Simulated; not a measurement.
# Cost against accuracy in the optics of AlAs, part 2 of 2

Aim: to see which settings the spectrum of AlAs depends on, and what each costs.

DFT, PBE, plane-wave PAW, default files, scalar-relativistic, independent-particle optical response without local fields.

So far. Step 5 (Functional LDA): ε∞ goes from 9.87 to 10.3, the least direct gap goes from 2.05 to 1.85 eV, the onset goes from 2.13 to 1.92 eV and the main peak goes from 4.25 to 4.16 eV, at about the same cost. Step 6 (Functional PBEsol): ε∞ goes from 9.87 to 10.2, the least direct gap goes from 2.05 to 1.96 eV, the onset goes from 2.13 to 2.04 eV and the main peak goes from 4.25 to 4.18 eV, at about the same cost.

In doubt: masses and optical values from hybrid runs of this build are listed as unsure, which bears on optical spectra.

## 7. Spin-orbit coupling

Spin-orbit coupling splits p, d and f bands, most on heavy atoms, and doubles the states to solve for.

This step: DFT, PBE, plane-wave PAW, default files, with spin-orbit coupling, independent-particle optical response without local fields.

Contents of input.yaml:

```yaml
crystal:
  lattice:
    - [0.0, 2.8304, 2.8304]
    - [2.8304, 0.0, 2.8304]
    - [2.8304, 2.8304, 0.0]
  atoms:
    - { symbol: As, position: [0.75, 0.75, 0.75] }
    - { symbol: Al, position: [0.0, 0.0, 0.0] }
kpoints:
  mp_grid: { grid: [7, 7, 7] }
scf:
  occupations: { method: fixed }
hamiltonian:
  xc: pbe
  pseudopotentials: { kind: paw_fr }
magnetization:
  noncollinear: true
  spin_orbit: true
output:
  optics:
    e_range: [0, 20]
    de: 0.05
    sigma: 0.1
    nscf_kmesh: { grid: [10, 10, 10] }
    bands: { spectra_wanted_up_to: 20 }
```

Started as:

```sh
dft run input.yaml --threads 4 --pin off --max-ram 8192MiB --backend cpu --events-out ev --progress --plain --runs-dir out
```

Numbers of over 12 decimals in the logs are rounded to 6 here.

The log of the run:

```text
[...]
Crystal: 2 atoms, lattice volume = 45.350 Å³
Basis set: ecut = 420 eV, 893 PW (Γ)
Bands: 26, of which v1, the nominal top of the filled ones, is band 18 counted from 1 (17 counted from 0)
[...]
k-points: 20 of 343 (time reversal used)
[...]
SCF 1 converged in 9 iterations: F = -5394.727253 eV  dr2 = 4.13e-14
[...]
SCF converged after 9 iterations
Magnetization: |M| = 0.0000 μB,  M = (+0.0000, +0.0000, +0.0000) μB
[...]
Free energy (F): -5394.727253 eV
[...]
Fermi energy:    6.466100 eV
[...]
(head of the table of spectra)
# eps_inf(xx yy zz) = 9.877317 9.877317 9.877317
# eps_inf_bands = all
# eps_inf_summed_bands(xx yy zz) = 9.853743 9.853743 9.853743
# eps_inf_completed(xx yy zz) = 9.877317 9.877317 9.877317
# k_sum = mesh_cells
# eps2_relative_error = 0.0016
# eps_inf_relative_error = 0.0037
# f_sum_n_eff(xx yy zz) = 8.522767 8.522767 8.522767 of n_electrons = 18.000000
# f_sum_n_eff_momentum_only(xx yy zz) = 8.156011 8.156011 8.156011
# n_bands = 62
# n_bands_set_by = photon_energy
# valid_up_to_ev = 27.031807
# evaluated_top_ev = 67.750000
# all_electron_strengths = true
# band_completion = completed
# lanczos_steps = 6
# wanted_up_to_ev = 20.000000
# change_inside_cells = 0.0001 (estimated)
```

Run time: 58 s. Hardware: 4 threads of Arm Neoverse V1, shared host; peak memory 1.1 GiB; 3.8 min of CPU time.

Numbers from this step:

```
electronic dielectric constant ε∞, mean over x, y and z (by symmetry where fewer were run)                                                          : 9.877
absorption onset, first axis (α over 10⁴ cm⁻¹, or the direct gap if that lies higher)                                                               : 2.093 eV
main peak of Im epsilon, first axis                                                                                                                 : 4.244 eV
centre of weight of the strongest loss peak in the window                                                                                           : 16.23 eV
photocurrent from vertical transitions in a film 500 nm thick on a perfect mirror (two passes), AM1.5G, no front reflection, all carriers collected : 12.80 mA/cm²
least direct gap on the mesh                                                                                                                        : 1.957 eV
bands summed                                                                                                                                        : 62
spectra valid up to                                                                                                                                 : 27.03 eV
program's estimate of the k-sum error in Im epsilon                                                                                                 : 0.16 %
electrons in the f-sum                                                                                                                              : 8.523
```

The Im ε has structure finer than the step of the table below, so its rows give means over 2 eV, whole bins alone (the curve runs from 0 to 20 eV). Peaks (eV: height): base run 4.2: 43.4; spin-orbit coupling 4.2: 42.9.

The runs together. The Im ε by photon energy; means over each step:

```csv
photon energy (eV),base run,spin-orbit coupling
2,0.627,0.718
4,18.6,18.6
6,8.78,8.77
8,2.79,2.80
10,1.15,1.15
12,0.458,0.459
14,0.307,0.307
16,0.219,0.219
18,0.162,0.162
```

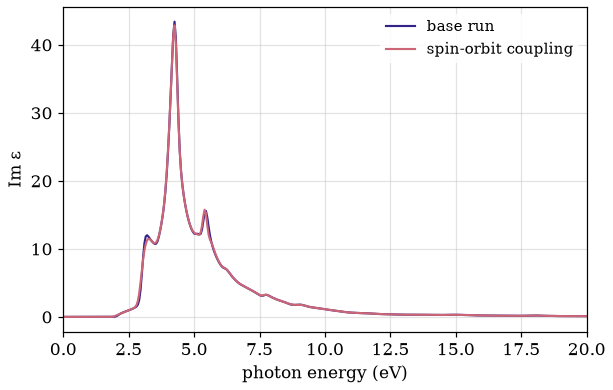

Im ε against photon energy.

ε∞ hardly moves (9.870 to 9.877), the least direct gap goes from 2.05 to 1.96 eV, the onset goes from 2.13 to 2.09 eV and the main peak hardly moves (4.248 to 4.244 eV), at 6.3 times the base run's time.

## 8. The ladder

Times are for 4 threads of Arm Neoverse V1, shared host. Results by setting:

```csv
no.,run,"electronic dielectric constant ε∞, mean over x, y and z (by symmetry where fewer were run)",least direct gap on the mesh (eV),time,memory (GiB)
1,spectrum,9.870,2.054,9.1 s,0.61
2,"base functional on a coarse mesh, 7×7×7 (k not converged)",10.75,2.052,1.6 s,0.29
3,hybrid HSE06 (k not converged),7.908,2.963,5.8 min,0.92
4,functional LDA,10.33,1.848,9.5 s,0.61
5,functional PBEsol,10.17,1.962,9.3 s,0.61
6,spin-orbit coupling,9.877,1.957,58 s,1.1
```

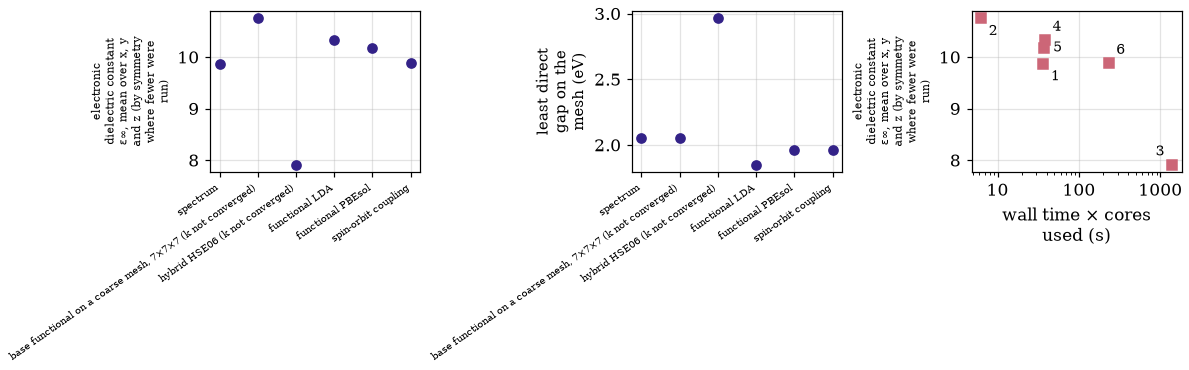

The series as plots; the last panel sets the first result against cost, with the runs numbered as in the table.

## 9. Summary of results

| Item | Value |
| --- | --- |
| electronic dielectric constant ε∞, mean over x, y and z (by symmetry where fewer were run) (independent particles) | 9.87 |
| absorption onset, first axis (α over 10⁴ cm⁻¹, or the direct gap if that lies higher) | 2.13 eV |
| main peak of Im epsilon, first axis | 4.25 eV |
| centre of weight of the strongest loss peak in the window, first axis | 16.2 eV |
| photocurrent from vertical transitions in a film 500 nm thick on a perfect mirror (two passes), AM1.5G, no front reflection, all carriers collected | 11.8 mA/cm² |

In words: ε∞ moves most in “hybrid HSE06, against base functional on a coarse mesh, 7×7×7” (-26 %), “functional LDA” (+5 %) and “functional PBEsol” (+3 %). It changes by under 1 % in “spin-orbit coupling”. The absorption coefficient passes 10⁴ cm⁻¹ at 2.13 eV, inside the visible range. Across the runs of step 8 the electronic dielectric constant ε∞, mean over x, y and z (by symmetry where fewer were run) runs from 7.91 (hybrid HSE06 (k not converged)) to 10.7 (base functional on a coarse mesh, 7×7×7 (k not converged)), while the wall time spans a factor of 224. Excitons and phonon-assisted transitions are missing, and so are local fields; PBE gaps are as a rule too small, which pulls the onset down and ε∞ up. In the base run ε includes the program's bounded estimate of what the bands above those summed add.

[Logs are printed without paths, hosts, clocks, repeated set-up lines and the standing remarks that a program may print on its own settings, such as how far it seeks lower states.]

[Hosts, paths, dates, database ids (printed as entryN), source tags and the programs' standing remarks are cut or masked in the printed files.]
